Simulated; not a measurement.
# MgB2 (P6/mmm): cost and accuracy of phonon frequencies, part 2 of 3

Wanted: the same phonon run on MgB2 (P6/mmm) at several levels of theory.

DFT PBEsol, scalar-relativistic, plane waves, PAW (the session's first sound run).

So far. Step 3 (Tight relaxation): The forces vanish by symmetry and the pressure is 0.004 GPa, within the tolerances set. The cell now holds 9.48 Å³/atom.

**4. Phonons at this level, cutoff 420 eV, level PBEsol, PAW**

Phonons at the base level, against which the other rungs are read.

Input file input.yaml:

```yaml
crystal:
  lattice:
    - [3.0621348702, 0.0, 0.0]
    - [-1.5310674351, 2.6518865874, 0.0]
    - [0.0, 0.0, 3.5030699025]
  atoms:
    - { symbol: Mg, position: [0.0, 0.0, 0.0] }
    - { symbol: B, position: [0.3333333333, 0.6666666667, 0.5] }
    - { symbol: B, position: [0.6666666667, 0.3333333333, 0.5] }
kpoints:
  mp_grid: { grid: [15, 15, 12] }
hamiltonian:
  xc: pbesol
scf:
  occupations: { method: methfessel_paxton, width: 0.2 }
output:
  eigenvalues: true
phonons:
  method: dfpt
```

The run is started by

```bash
$ dft run input.yaml --threads 4 --pin off --max-ram 16384MiB --backend cpu --events-out ev --progress --plain --runs-dir out
```

Numbers of over 12 decimals in the logs are rounded to 6 here.

The program printed:

```text
zone centre: on kpoints.mp_grid the ground state, and the responses unless they are solved on pairs of k-points, stand on 448 of the mesh's 2700 k-points, reduced under 4 symmetry operations, with k and −k counted as one. Each operation leaves every solved displacement unchanged or reverses it
[...]
Crystal: 3 atoms, lattice volume = 28.446 Å³
Basis set: ecut = 420 eV, 563 PW (Γ), exchange–correlation on 48×48×48 points (8 copies of the dense FFT grid, shifted against one another)
Bands: 12, of which v1, the nominal top of the filled ones, is band 8 counted from 1 (7 counted from 0)
Symmetry: 24 space group operations
k-points: 448 of 2700 (irreducible under 4 space group operations, time reversal used)
[...]
SCF iter   1: F=—  HF=-2217.791324 eV  |F-HF|=—  |Δ(HF+E_count)|=         —  Δρ=4.13e-3  dr2=6.40e-3  ethr=1.77e-3  ⟨swp⟩=5.0  Hψ=27998  notcnv=0
[...]
SCF iter   8: F=-2217.789608 eV  HF=-2217.789608 eV  |F-HF|=4.55e-13  |Δ(HF+E_count)|=  9.09e-12  S|Δr|=    0.00e0  Δρ=2.98e-8  dr2=8.27e-14  ethr=1.00e-12  ⟨swp⟩=5.0  Hψ=19935  notcnv=0
[...]
SCF 1 converged in 8 iterations: F = -2217.789608 eV  dr2 = 8.27e-14
[...]
DFPT response loops at Γ: preconditioner auto → Kerker (q_TF=auto, 2.479 Å⁻¹) (partly filled bands, converged f_vac=0.000); β = 1.00, the filter's whole step (`scf.mixing.beta` (0.50) is not read by the response loops under this deck's `scf.mixing.preconditioner`; to damp them name `kerker` or `kerker_dos`, under which they read `scf.mixing.beta`, and type it under 1.00, their step now; both keys bind the ground state too); Broyden in place of MSR1
SCF converged after 8 iterations
[...]
Free energy (F): -2217.789608 eV
[...]
Internal energy: -2217.788268 eV  (E = F + TS)
E sigma→0 (E₀):  -2217.789273 eV
Entropy (-TS):   -0.001340 eV (-0.447 meV/atom)
Fermi energy:    9.384694 eV
[...]
--- Band table (eV; the first three rows and the last of 448) ---
  k-point 0: bands = [... 4 lower, -3.1319, 6.4040, 9.7907, 9.7907, 11.0367, 15.7742, 15.7742, 17.7439]
  k-point 1: bands = [... 4 lower, -3.0704, 5.9122, 9.8146, 9.8146, 11.6702, 15.7942, 15.7942, 17.7242]
  k-point 2: bands = [... 4 lower, -2.8905, 4.8866, 9.8807, 9.8807, 13.1194, 15.8497, 15.8497, 17.6717]
  k-point 447: bands = [... 4 lower, 0.7630, 4.6863, 4.9784, 5.9014, 9.7154, 14.7048, 18.1071, 20.2196]
--- Phonons (Γ-DFPT): 4 representative perturbations + reference, on 448 of 2700 k-points (Σ response iterations 12) ---
  k mesh reduced under 4 symmetry operations, with k and −k counted as one. Each operation leaves every solved displacement unchanged or reverses it
  ASR residual: 5.445e-5 → 0.000e0 eV/Å²; symmetrization residual: 1.512e-6 eV/Å²
  ASR residual per site (eV/Å²): 5.45e-5 1.03e-5 1.03e-5
  Γ frequencies (cm⁻¹): 0.00 0.00 0.00 339.15 339.15 408.01 590.14 590.14 691.76
  non-analytic LO–TO correction: not included (Born effective charges unavailable; polar crystals: no LO–TO splitting at Γ)
```

It took 15 s on 4 threads of Arm Neoverse V1, shared host; peak memory 0.71 GiB; 56 s of CPU time.

The column dr2 measures how far the density is from self-consistency, as an energy; F and HF (Harris–Foulkes) agree once it is small.

This step gave:

```yaml
sum_rule_residual_before_enforcement: 5.45e-5 eV/Å²
point_group: 6/mmm
highest_optical_mode_at_the_zone_centre_no_lo_to_term: 691.8 cm⁻¹
lowest_optical_zone_centre_mode: 339.1 cm⁻¹
```

Patterns of degenerate modes are one choice out of their space. Modes at Γ, with each element's share of the kinetic energy:

```
mode  frequency (cm⁻¹)  symmetry  Mg %  B %
   1               0.0  acoustic    53   47
   2               0.0  acoustic    53   47
   3               0.0  acoustic    53   47
   4             339.1       E1u    47   53
   5             339.1       E1u    47   53
   6             408.0       A2u    47   53
   7             590.1       E2g     0  100
   8             590.1       E2g     0  100
   9             691.8       B1g     0  100
```

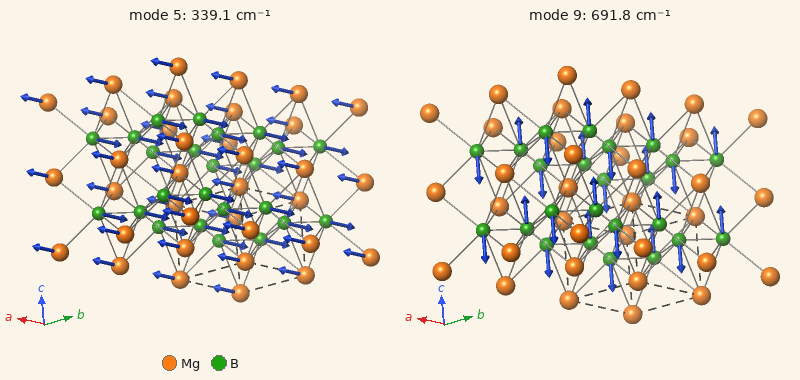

Displacement patterns of modes 5 and 9 at Γ; arrows are exaggerated. 3×2×2 cells are drawn. Some periodic images of atoms are drawn too.

Acoustic zeros apart, the lowest mode solved is real, 339 cm⁻¹.

**5. Relaxation at the next level, cutoff 420 eV, level LDA, PAW**

LDA is the simplest rung. It overbinds, so a smaller cell is to be expected. The cell is relaxed at this level first, starting from the base cell; the level goes from PBEsol, PAW to LDA, PAW.

This step: DFT LDA, scalar-relativistic, plane waves, PAW.

Changes to input.yaml since step 4:

```diff
@@ -12,3 +12,3 @@
 hamiltonian:
-  xc: pbesol
+  xc: lda
 scf:
@@ -16,4 +16,9 @@
 output:
+  forces: true
+  stress: true
   eigenvalues: true
-phonons:
-  method: dfpt
+relax:
+  adjacent_minimum: "off"
+  f_tol: 0.001
+  max_steps: 60
+  cell: { stress_tol: 0.01 }
```

The program printed:

```text
[...]
Crystal: 3 atoms, lattice volume = 28.446 Å³
Basis set: ecut = 420 eV, 563 PW (Γ)
Bands: 12, of which v1, the nominal top of the filled ones, is band 8 counted from 1 (7 counted from 0)
Symmetry: 24 space group operations
[...]
k-points: 189 of 2700
[...]
--- Relaxed structure (6 steps of the walk, 6 accepted, 2 SCFs on fresh bases) ---
[...]
cell:  # Å, volume = 27.5855 Å³
    - [3.034692, 0, 0]
    - [-1.517346, 2.628121, -1.0604007420421354e-18]
    - [0, -1.4007604780992124e-18, 3.458762]
  atoms:
    - { symbol: Mg, position: [0, 0, 0] }
    - { symbol: B, position: [0.333333, 0.666667, 0.5] }
    - { symbol: B, position: [0.666667, 0.333333, 0.5] }
[key lines of the parts left out:]
SCF converged after 4 iterations
Free energy (F): -2201.600566 eV
Fermi energy:    9.558959 eV
P = ⅓ Tr σ = -0.0009 GPa (-0.009 kbar)
```

The job ended after 8.7 s (4 threads; peak memory 0.36 GiB; 30 s of CPU time).

The steps of the relaxation:

```
step  energy less that of the first step (eV)  largest force component (eV/Å)  pressure (GPa)  volume (Å³)
   1                                   0.0000                          0.0000           -4.63        28.45
   2                                  -0.0116                          0.0000           -1.66        27.87
   3                                  -0.0135                          0.0000            0.08        27.58
   4                                  -0.0135                          0.0000            0.00        27.59
   5                                  -0.0135                          0.0000            0.00        27.59
  6*                                  -0.0125                          0.0000           -0.04        27.59
   7                                  -0.0125                          0.0000            0.00        27.59
  8*                                  -0.0125                          0.0000            0.00        27.59
```

Relaxation steps marked * repeat the geometry before them on a plane-wave basis chosen anew for their cell, so energy and pressure can jump there.

The run keeps the 24 symmetry operations that it works with, so distortions that break them were not tested.

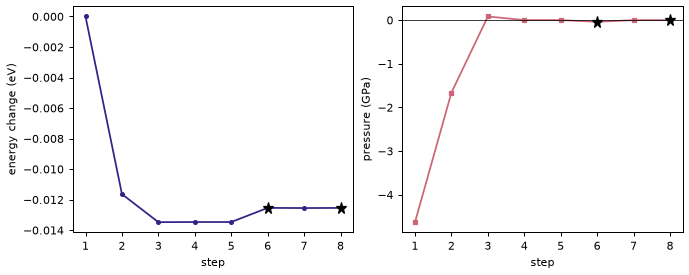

Energy and pressure along the relaxation. Stars mark steps on a basis chosen anew.

```
conventional cell, symmetrised  before  after  change
                         a (Å)   3.062  3.035  -0.9 %
                         b (Å)   3.062  3.035  -0.9 %
                         c (Å)   3.503  3.459  -1.3 %
              volume (Å³/atom)    9.48   9.20  -3.0 %
```

Final coordinates:

```xyz
3
Lattice="3.0347 0.0000 0.0000 -1.5173 2.6281 0.0000 0.0000 0.0000 3.4588" Properties=species:S:1:pos:R:3 pbc="T T T"
Mg    0.0000    0.0000    0.0000
B     0.0000    1.7521    1.7294
B     1.5173    0.8760    1.7294
```

This step gave:

| Quantity | Value |
| --- | --- |
| pressure | -9.44e-4 GPa |
| volume per atom | 9.195 Å³ |

The volume is 9.20 Å³/atom, -3.0 % against the base level.

The cell shrank by 3.0 % in volume.

**6. Phonons at this level, cutoff 420 eV, level LDA, PAW**

Phonons at this level's own cell.

input.yaml, the sections that differ from step 5:

```yaml
crystal:
  lattice:
    - [3.0346923206, 0.0, 0.0]
    - [-1.5173461603, 2.6281206423, 0.0]
    - [0.0, 0.0, 3.4587624958]
  atoms:
    - { symbol: Mg, position: [0.0, 0.0, 0.0] }
    - { symbol: B, position: [0.3333333333, 0.6666666667, 0.5] }
    - { symbol: B, position: [0.6666666667, 0.3333333333, 0.5] }
output:
  eigenvalues: true
phonons:
  method: dfpt
# kpoints, hamiltonian, scf: as in step 5
# relax: removed
```

The program printed:

```text
[...]
Crystal: 3 atoms, lattice volume = 27.585 Å³
Basis set: ecut = 420 eV, 539 PW (Γ), exchange–correlation on 48×48×48 points (8 copies of the dense FFT grid, shifted against one another)
Bands: 12, of which v1, the nominal top of the filled ones, is band 8 counted from 1 (7 counted from 0)
Symmetry: 24 space group operations
k-points: 448 of 2700 (irreducible under 4 space group operations, time reversal used)
[...]
k-point 2: bands = [... 4 lower, -2.7714, 5.0369, 10.0420, 10.0420, 13.4800, 16.1143, 16.1143, 18.1334]
  k-point 447: bands = [... 4 lower, 0.9590, 4.8914, 5.0886, 6.0461, 9.8836, 14.9813, 18.4966, 20.6673]
[...]
ASR residual: 5.937e-5 → 0.000e0 eV/Å²; symmetrization residual: 1.377e-6 eV/Å²
  ASR residual per site (eV/Å²): 5.94e-5 1.64e-5 1.64e-5
  Γ frequencies (cm⁻¹): 0.00 0.00 0.00 346.77 346.77 415.16 595.91 595.91 708.58
[...]
[key lines of the parts left out:]
SCF converged after 8 iterations
Free energy (F): -2201.600567 eV
Fermi energy:    9.558959 eV
```

It took 15 s on 4 threads; peak memory 0.69 GiB; 56 s of CPU time.

The highest optical mode at the zone centre (no LO-TO term) is 708.6 cm⁻¹, +16.8 cm⁻¹ against the base run, at a volume -3.0 % from the base. Acoustic zeros apart, the lowest mode solved is real, 347 cm⁻¹.

**7. Relaxation at the next level, cutoff 420 eV, level PBE, PAW**

PBE is the common GGA; it tends to give cells a little large. The cell is relaxed at this level first, starting from the base cell; the level goes from PBEsol, PAW to PBE, PAW.

This step: DFT PBE, scalar-relativistic, plane waves, PAW.

Input file input.yaml:

```yaml
crystal:
  lattice:
    - [3.0621348702, 0.0, 0.0]
    - [-1.5310674351, 2.6518865874, 0.0]
    - [0.0, 0.0, 3.5030699025]
  atoms:
    - { symbol: Mg, position: [0.0, 0.0, 0.0] }
    - { symbol: B, position: [0.3333333333, 0.6666666667, 0.5] }
    - { symbol: B, position: [0.6666666667, 0.3333333333, 0.5] }
kpoints:
  mp_grid: { grid: [15, 15, 12] }
hamiltonian:
  xc: pbe
scf:
  occupations: { method: methfessel_paxton, width: 0.2 }
output:
  forces: true
  stress: true
  eigenvalues: true
relax:
  adjacent_minimum: "off"
  f_tol: 0.001
  max_steps: 60
  cell: { stress_tol: 0.01 }
```

The program printed:

```text
[...]
Crystal: 3 atoms, lattice volume = 28.446 Å³
Basis set: ecut = 420 eV, 563 PW (Γ), exchange–correlation on 48×48×48 points (8 copies of the dense FFT grid, shifted against one another)
Bands: 12, of which v1, the nominal top of the filled ones, is band 8 counted from 1 (7 counted from 0)
Symmetry: 24 space group operations
[...]
k-points: 189 of 2700
[...]
--- Relaxed structure (6 steps of the walk, 6 accepted, 2 SCFs on fresh bases) ---
[...]
cell:  # Å, volume = 28.8798 Å³
    - [3.073251, 0, 0]
    - [-1.536625, 2.661513, 5.659488665665816e-19]
    - [0, 7.476030273090956e-19, 3.530756]
  atoms:
    - { symbol: Mg, position: [0, 0, 0] }
    - { symbol: B, position: [0.333333, 0.666667, 0.5] }
    - { symbol: B, position: [0.666667, 0.333333, 0.5] }
[key lines of the parts left out:]
SCF converged after 5 iterations
Free energy (F): -2236.023024 eV
Fermi energy:    9.280131 eV
P = ⅓ Tr σ = 0.0001 GPa (0.001 kbar)
```

It took 8.5 s on 4 threads; peak memory 0.37 GiB.

Relaxation path:

```
step  energy less that of the first step (eV)  largest force component (eV/Å)  pressure (GPa)  volume (Å³)
   1                                   0.0000                          0.0000            2.19        28.45
   2                                  -0.0023                          0.0000            0.74        28.74
   3                                  -0.0025                          0.0000           -0.03        28.88
   4                                  -0.0025                          0.0000            0.00        28.88
   5                                  -0.0025                          0.0000            0.00        28.88
  6*                                  -0.0030                          0.0000            0.02        28.88
   7                                  -0.0030                          0.0000            0.00        28.88
  8*                                  -0.0030                          0.0000            0.00        28.88
```

Relaxation steps marked * repeat the geometry before them on a plane-wave basis chosen anew for their cell, so energy and pressure can jump there.

Forces are held to the 24 operations that the run works with; a distortion that breaks them can't arise in this run.

```
conventional cell, symmetrised  before  after  change
                         a (Å)   3.062  3.073  +0.4 %
                         b (Å)   3.062  3.073  +0.4 %
                         c (Å)   3.503  3.531  +0.8 %
              volume (Å³/atom)    9.48   9.63  +1.5 %
```

The relaxed structure:

```xyz
3
Lattice="3.0733 0.0000 0.0000 -1.5366 2.6615 0.0000 0.0000 0.0000 3.5308" Properties=species:S:1:pos:R:3 pbc="T T T"
Mg    0.0000    0.0000    0.0000
B     0.0000    1.7743    1.7654
B     1.5366    0.8872    1.7654
```

The volume is 9.63 Å³/atom, +1.5 % against the base level.

**8. Phonons at this level, cutoff 420 eV, level PBE, PAW**

Phonons at this level's own cell.

input.yaml, the sections that differ from step 7:

```yaml
crystal:
  lattice:
    - [3.0732508411, 0.0, 0.0]
    - [-1.5366254206, 2.6615133006, 0.0]
    - [0.0, 0.0, 3.5307561333]
  atoms:
    - { symbol: Mg, position: [0.0, 0.0, 0.0] }
    - { symbol: B, position: [0.3333333333, 0.6666666667, 0.5] }
    - { symbol: B, position: [0.6666666667, 0.3333333333, 0.5] }
output:
  eigenvalues: true
phonons:
  method: dfpt
# kpoints, hamiltonian, scf: as in step 7
# relax: removed
```

The program printed:

```text
[...]
Crystal: 3 atoms, lattice volume = 28.880 Å³
Basis set: ecut = 420 eV, 563 PW (Γ), exchange–correlation on 48×48×48 points (8 copies of the dense FFT grid, shifted against one another)
Bands: 12, of which v1, the nominal top of the filled ones, is band 8 counted from 1 (7 counted from 0)
Symmetry: 24 space group operations
k-points: 448 of 2700 (irreducible under 4 space group operations, time reversal used)
[...]
k-point 2: bands = [... 4 lower, -2.9252, 4.8002, 9.7643, 9.7643, 12.9133, 15.7463, 15.7463, 17.4626]
  k-point 447: bands = [... 4 lower, 0.6748, 4.5776, 4.9403, 5.8325, 9.6499, 14.5754, 17.9530, 20.0033]
[...]
ASR residual: 4.497e-5 → 0.000e0 eV/Å²; symmetrization residual: 1.656e-6 eV/Å²
  ASR residual per site (eV/Å²): 4.50e-5 4.30e-6 4.30e-6
  Γ frequencies (cm⁻¹): 0.00 0.00 0.00 329.67 329.67 397.20 569.30 569.30 686.18
[...]
[key lines of the parts left out:]
SCF converged after 10 iterations
Free energy (F): -2236.023024 eV
Fermi energy:    9.280131 eV
```

The job ended after 15 s (4 threads; peak memory 0.71 GiB).

The highest optical mode at the zone centre (no LO-TO term) is 686.2 cm⁻¹, -5.6 cm⁻¹ against the base run, at a volume +1.5 % from the base. Acoustic zeros apart, the lowest mode solved is real, 330 cm⁻¹.

**9. Relaxation at the next level, cutoff 420 eV, level PBE+D3(BJ), PAW**

PBE is the common GGA; it tends to give cells a little large. A dispersion correction is added, which pulls weakly bound parts together and so changes the cell and the soft modes. The cell is relaxed at this level first, starting from the base cell; the level goes from PBEsol, PAW to PBE+D3(BJ), PAW. More than one thing changes, so a shift can't be laid on one alone.

This step: DFT PBE+D3(BJ), scalar-relativistic, plane waves, PAW.

Input file input.yaml:

```yaml
crystal:
  lattice:
    - [3.0621348702, 0.0, 0.0]
    - [-1.5310674351, 2.6518865874, 0.0]
    - [0.0, 0.0, 3.5030699025]
  atoms:
    - { symbol: Mg, position: [0.0, 0.0, 0.0] }
    - { symbol: B, position: [0.3333333333, 0.6666666667, 0.5] }
    - { symbol: B, position: [0.6666666667, 0.3333333333, 0.5] }
kpoints:
  mp_grid: { grid: [15, 15, 12] }
hamiltonian:
  xc: pbe
  dispersion: d3bj
scf:
  occupations: { method: methfessel_paxton, width: 0.2 }
output:
  forces: true
  stress: true
  eigenvalues: true
relax:
  adjacent_minimum: "off"
  f_tol: 0.001
  max_steps: 60
  cell: { stress_tol: 0.01 }
```

The program printed:

```text
[...]
Crystal: 3 atoms, lattice volume = 28.446 Å³
Basis set: ecut = 420 eV, 563 PW (Γ), exchange–correlation on 48×48×48 points (8 copies of the dense FFT grid, shifted against one another)
Bands: 12, of which v1, the nominal top of the filled ones, is band 8 counted from 1 (7 counted from 0)
Symmetry: 24 space group operations
[...]
k-points: 189 of 2700
[...]
--- Relaxed structure (6 steps of the walk, 6 accepted, 2 SCFs on fresh bases) ---
[...]
cell:  # Å, volume = 27.9124 Å³
    - [3.046178, 0, 0]
    - [-1.523089, 2.638067, -6.711810165463678e-19]
    - [0, -8.866118292392221e-19, 3.473409]
  atoms:
    - { symbol: Mg, position: [0, 0, 0] }
    - { symbol: B, position: [0.333333, 0.666667, 0.500000] }
    - { symbol: B, position: [0.666667, 0.333333, 0.500000] }
[key lines of the parts left out:]
SCF converged after 4 iterations
Free energy (F): -2236.889636 eV
Fermi energy:    9.659405 eV
P = ⅓ Tr σ = 0.0007 GPa (0.007 kbar)
```

The job ended after 8.6 s (4 threads; peak memory 0.37 GiB).

Step by step:

```
step  energy less that of the first step (eV)  largest force component (eV/Å)  pressure (GPa)  volume (Å³)
   1                                   0.0000                          0.0000           -2.80        28.45
   2                                  -0.0045                          0.0000           -1.00        28.09
   3                                  -0.0053                          0.0000            0.05        27.91
   4                                  -0.0053                          0.0000            0.00        27.92
   5                                  -0.0053                          0.0000            0.00        27.92
  6*                                  -0.0047                          0.0000           -0.02        27.92
   7                                  -0.0047                          0.0000            0.00        27.91
  8*                                  -0.0047                          0.0000            0.00        27.91
```

Relaxation steps marked * repeat the geometry before them on a plane-wave basis chosen anew for their cell, so energy and pressure can jump there.

The run keeps the 24 symmetry operations that it works with, so distortions that break them were not tested.

```
conventional cell, symmetrised  before  after  change
                         a (Å)   3.062  3.046  -0.5 %
                         b (Å)   3.062  3.046  -0.5 %
                         c (Å)   3.503  3.473  -0.8 %
              volume (Å³/atom)    9.48   9.30  -1.9 %
```

The relaxed structure:

```
Mg B
1.0
     3.04618    0.00000    0.00000
    -1.52309    2.63807    0.00000
     0.00000    0.00000    3.47341
Mg B
1 2
Direct
  0.00000 0.00000 0.00000
  0.33333 0.66667 0.50000
  0.66667 0.33333 0.50000
```

The volume is 9.30 Å³/atom, -1.9 % against the base level.

The cell shrank by 1.9 % in volume.

(Part 2 of 3 ends here.)

[Logs are printed without paths, hosts, clocks, repeated set-up lines and the standing remarks that a program may print on its own settings, such as how far it seeks lower states.]

[Hosts, paths, dates, database ids (printed as entryN), source tags and the programs' standing remarks are cut or masked in the printed files.]
